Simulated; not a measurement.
# Al2O3 (R-3c): Ge_Al, q = 0, part 2 of 2

Wanted: the geometry of Ge_Al at charge 0 in Al2O3 (R-3c), and the states that it brings. We take a cell of 80 host atoms with 1 Al taken out and 1 Ge put in.

Plane-wave PAW DFT, PBEsol; relaxation and single points of a defect supercell.

So far: Starting point; Relaxation, PBEsol.

**3. Single point**

Level of this step: plane-wave PAW DFT, PBEsol; single point of a neutral defect supercell on the structure relaxed with PBEsol; PAW set soft_1.

Defect states can disperse in a cell of this size, so the energy is taken again at a 2×2×2 shifted mesh, on the relaxed structure. This run also reports how far each state near the gap is spread, and the spin density at the nuclei.

The sampling is now a 2×2×2 shifted mesh.

File q0_M1.point/input.yaml:

```yaml
crystal:
  checkpoint: "../q0_M1.relax.run"
  host: checkpoint
basis:
  ecutwfc: 420
  xc_grid: 2
hamiltonian:
  xc: pbesol
  pseudopotentials: { kind: paw, paw: { folder: soft_1 }, xc_functional: pbe }
kpoints:
  mp_grid: { grid: [2, 2, 2], shift: [0.5, 0.5, 0.5] }
magnetization:
  spin_polarized: true
  initial_magnetization: 1
  spin_locking: { lock_magnetization: hard }
scf:
  occupations: { method: fermi_dirac, width: 0.01 }
  max_iter: 100
output:
  forces: true
  eigenvalues: true
  charged_corrections:
    epsilon: [3.29, 3.29, 3.26]
    static_epsilon: [9.66, 9.66, 11.75]
    defect_position: [0.426023, 0.426023, 0.426023]
  eigenstates: { localisation: true }
  populations: true
  efg: {}
checkpoint:
  read: "../q0_M1.relax.run"
  write: "../q0_M1.point.run"
  compress: false
  write_wavefunctions: false
  write_every: 100000
```

The run is started by

```
dft run input.yaml --threads 4 --pin off --max-ram 7536MiB --backend cpu --events-out ev --progress --plain --runs-dir out
```

Numbers of over 12 decimals in the logs are rounded to 6 here.

What it wrote:

```text
[...]
crystal.checkpoint: the structure is that of <dir>, a `relax` run, at its step 6: its result, under pbesol at a charge of 0 e; 80 atoms read, 0 with a starting moment; crystal.structure_sha256 for this input is
[...]
Crystal: 80 atoms, lattice volume = 684.717 Å³
Basis set: ecut = 420 eV, 13355 PW (Γ), exchange–correlation on 144×144×144 points (8 copies of the dense FFT grid, shifted against one another)
Bands: 278, of which v1, the nominal top of the filled ones, is band 198 counted from 1 (197 counted from 0)
Symmetry: 1 space group operations
[...]
k-points: 4 of 8 (time reversal used)
[...]
Stability of the state it starts from, as read at its close in the collinear treatment: not read negative (Ritz values of 1 − χ₀K, real part plus size of imaginary part, from 1.1 to 1.4, by its mixing steps under no symmetry); [...]
Starting moments: Σ|m| = 1 μB on 80 of 80 sites; this step starts from the density that it was given
[...]
iter 1 solved again at ethr=4.00e-7 eV; its pass at ethr=3.10e-3 eV (dr2=1.58e-3 eV) is discarded
[...]
SCF iter   7: F=-47553.929903 eV  HF=-47553.929903 eV  |F-HF|=2.63e-9  |Δ(HF+E_count)|=   7.56e-9  Δρ=5.31e-7 (↑5.22e-7 ↓5.31e-7)  dr2=5.20e-9  dr2_m=1.68e-10  M=1.000 μB ∫|m|=1.149 μB  ethr=6.52e-12  ⟨swp⟩=3.0  Hψ=5203  notcnv=0
SCF 1 converged in 7 iterations: F = -47553.929903 eV  dr2 = 5.20e-9
[...]
SCF converged after 7 iterations
[...]
Magnetization: 1.0000 μB (198.0000 up, 197.0000 down)
Absolute magnetization: 1.0670 μB (∫|ρ↑−ρ↓|, with the PAW one-centre terms)
[...]
Per-site moments (μB) at R_I (Å): [(-0.000379077, 0.770174), (0.208552, 0.809483), (0.000159638, 0.767308), [... 77 left out ...]
Free energy (F): -47553.929903 eV
[...]
Internal energy: -47553.929903 eV  (E = F + TS)
E sigma→0 (E₀):  -47553.929903 eV
Fermi energy:    11.842904 (↑ 12.926271, ↓ 9.814498) eV
[...]
--- Forces (eV/Å), atoms counted from 1 ---
  atom   1  Al    -0.00022430     0.00004787     0.02807056
  atom   2  Ge     0.00036798     0.00101893    -0.00139963
  [... 15 atoms left out ...]
  atom  18  O      0.01051528    -0.03916611    -0.03817676
  [... 1 atom left out ...]
  atom  20  O     -0.04654826    -0.06327085     0.04722123
  [... 4 atoms left out ...]
  atom  25  O     -0.03937573     0.01070907    -0.03897037
  atom  26  O     -0.03121994     0.07291993     0.04678522
  [... 20 atoms left out ...]
  atom  47  O      0.02836278     0.02796035    -0.03800774
  [... 1 atom left out ...]
  atom  49  O      0.07761928    -0.00910314     0.04604703
  [... 3 atoms left out ...]
  atom  53  Al    -0.02897012     0.01335223     0.00057453
  [... 9 atoms left out ...]
  atom  63  Al     0.00345369    -0.03213738     0.00146535
  [... 17 atoms left out ...]
  max |Σ_I F_I| component: 1.05e-5 eV/Å
--- PAW observables at the nuclei: V_zz in 10²¹ V/m², potentials from the cell's mean, atoms counted from 1 ---
  atom   1  Al V_zz =    +0.669020   η = 0.0006   by run symmetry: allowed
            electrostatic potential = -1231.639301 V   contact ρ = 10081.670337 e/Å³   contact ρ_s (e/Å³): all electrons -0.017421, valence -0.017461
  atom   2  Ge V_zz =    +3.072597   η = 0.0013   by run symmetry: allowed
[...]
atom  18  O  V_zz =    -3.674728   η = 0.5090   by run symmetry: allowed
[...]
atom  20  O  V_zz =    -4.021814   η = 0.6864   by run symmetry: allowed
[...]
atom  25  O  V_zz =    -3.675928   η = 0.5086   by run symmetry: allowed
[...]
atom  26  O  V_zz =    -4.022037   η = 0.6862   by run symmetry: allowed
[...]
atom  47  O  V_zz =    -3.675020   η = 0.5088   by run symmetry: allowed
[...]
atom  49  O  V_zz =    -4.020700   η = 0.6861   by run symmetry: allowed
[...]
atom  53  Al V_zz =    +0.506859   η = 0.6564   by run symmetry: allowed
[...]
atom  63  Al V_zz =    +0.507610   η = 0.6535   by run symmetry: allowed
[...]
--- Band table (eV; the first three rows and the last of 8) ---
[...]
[... further k-points left out ...]
--- Löwdin populations: 80 sites ---
  site symbol       q [e]    m [muB]
     0     Al      1.7553    -0.0023
     1     Ge     12.8978     0.4097
  [... 15 atoms left out ...]
    17      O      6.7416     0.0575
  [... 1 atom left out ...]
    19      O      6.7159     0.1139
  [... 4 atoms left out ...]
    24      O      6.7416     0.0575
    25      O      6.7159     0.1139
  [... 20 atoms left out ...]
    46      O      6.7417     0.0575
  [... 1 atom left out ...]
    48      O      6.7160     0.1139
  [... 3 atoms left out ...]
    52     Al      1.7495    -0.0022
  [... 9 atoms left out ...]
    62     Al      1.7495    -0.0022
  [... 17 atoms left out ...]
  spilling = 0.007697 (of n_electrons = 395.000000)
```

Run time: 2.8 min. Hardware: 4 threads of Arm Neoverse V1, shared host; peak memory 4 GiB.

Under PBEsol at a 2×2×2 shifted mesh the largest force component on this structure is 0.08 eV/Å.

From eigenstates.tsv, first k-point; energies on the run's zero. The participation number counts the atoms that a state is spread over, of 80; bands count from 0.

```csv
spin,band,energy (eV),occupation,participation,largest share on,share
down,191,7.383,1.00,42.7,O39,0.04
down,192,7.385,1.00,34.5,O58,0.07
down,193,7.415,1.00,48.3,O27,0.03
down,194,7.497,1.00,27.7,O59,0.08
down,195,7.602,1.00,47.6,O47,0.04
down,196,7.607,1.00,49.9,O76,0.03
down,197,12.016,0.00,6.3,Ge2,0.33
down,198,14.212,0.00,77.5,Ge2,0.03
down,199,15.364,0.00,33.0,Ge2,0.13
down,200,15.945,0.00,24.4,Ge2,0.17
down,201,16.245,0.00,15.2,Ge2,0.20
up,192,7.376,1.00,36.7,O58,0.06
up,193,7.396,1.00,49.1,O15,0.03
up,194,7.450,1.00,29.3,O59,0.08
up,195,7.582,1.00,50.0,O17,0.03
up,196,7.588,1.00,49.6,O6,0.03
up,197,11.564,1.00,6.2,Ge2,0.33
up,198,14.183,0.00,77.8,Ge2,0.02
up,199,15.184,0.00,14.6,Ge2,0.23
up,200,15.802,0.00,42.4,Ge2,0.11
up,201,16.030,0.00,11.7,Ge2,0.24
up,202,16.045,0.00,12.0,Ge2,0.24
```

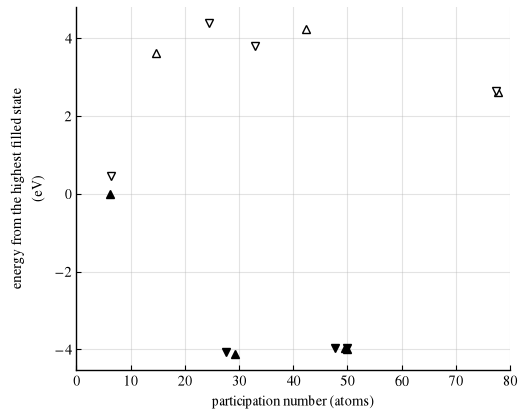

States next to the filling edge at the first k-point: energy against spread. Filled marks are occupied, open marks empty; triangles up and down are the spins.

Under PBEsol at the first k-point of a 2×2×2 shifted mesh, the highest filled state is spin up, spread over 6 of 80 atoms, and the lowest empty one, 0.45 eV above it, is spin down, spread over 6 of 80 atoms.

Valence electrons by atom (Löwdin), nearest atoms first, with the excess over far atoms of the same element, which can also hold differences between inequivalent host sites (the log counts sites from 0):

```
atom  distance from the centre (Å)  electrons  excess
 Ge2                          0.11     12.898       -
 O49                          2.00      6.716  -0.058
 O20                          2.01      6.716  -0.058
 O26                          2.01      6.716  -0.058
 O18                          2.05      6.742  -0.032
 O47                          2.05      6.742  -0.032
 O25                          2.05      6.742  -0.032
 Al1                          2.64      1.755   0.010
```

The largest moments in the atoms' spheres: Ge2 0.21, O49 0.11, O26 0.11, O20 0.11, O18 0.05, O47 0.05 μB.

Isotropic hyperfine couplings from the contact spin densities (Fermi contact term with core polarisation, no dipolar part), the largest:

```csv
atom,isotope,distance from the centre (Å),contact spin density (e/Å³),A (MHz)
Ge2,73Ge,0.11,64.1,-1485.7
O49,17O,2.00,1.35,-121.5
O26,17O,2.01,1.35,-121.4
O20,17O,2.01,1.35,-121.4
O18,17O,2.05,0.555,-49.9
O25,17O,2.05,0.555,-49.9
O47,17O,2.05,0.555,-49.9
O76,17O,4.20,0.0736,-6.6
O80,17O,4.20,0.0736,-6.6
O79,17O,4.20,0.0736,-6.6
```

**4. What came out**

- charge: 0
- total moment: 1.00 μB, locked in the input
- energy gained in the first finished relaxation of this state as set up: 2.62 eV, from the randomly displaced start
- largest displacement from the ideal sites: 0.15 Å
- neighbours of Ge2: O 1.96, O 1.96, O 1.96, O 2.13, O 2.13, O 2.13 Å
- move of Ge2 off its site: 0.11 Å
- highest filled state at the first k-point: spin up, spread over 6 of 80 atoms
- lowest empty state at the first k-point: 0.45 eV above it, spin down, spread over 6 of 80 atoms
- largest moment in an atom's sphere: 0.21 μB on Ge2
- largest contact hyperfine coupling: -1486 MHz (73Ge, Ge2)

At charge 0 the cell relaxes by 2.62 eV from its start (a figure that depends in part on that start) in its first finished relaxation; after the last one (PBEsol) atoms stand up to 0.15 Å from the ideal sites; at the first k-point the highest filled state is spread over 6 of 80 atoms and the lowest empty one lies 0.45 eV above it. place-levels (PBEsol) holds charge 0 at 1 μB, and puts (+1/0) at 4.46 eV (no change of the lowest state) and (0/−1) at 4.09 eV (no change of the lowest state) above the valence top, with a gap of 6.04 eV. The energy fell by 2.623 eV from the randomly displaced start; against the sites as typed, O49 ends farthest off, by 0.15 Å, once the mean shift is taken out. What this leaves open: PBEsol makes the gap too small and tends to spread out bound carriers.

[Logs are printed without paths, hosts, clocks, repeated set-up lines and the standing remarks that a program may print on its own settings, such as how far it seeks lower states.]

[Hosts, paths, dates, database ids (printed as entryN), source tags and the programs' standing remarks are cut or masked in the printed files.]

[A defect's name tells the site on which it was built; relaxed atoms can leave that site.]

[For some hosts the program warned that the k-mesh of the response run may be too coarse for force constants and the static dielectric constant; such warnings are not shown here.]
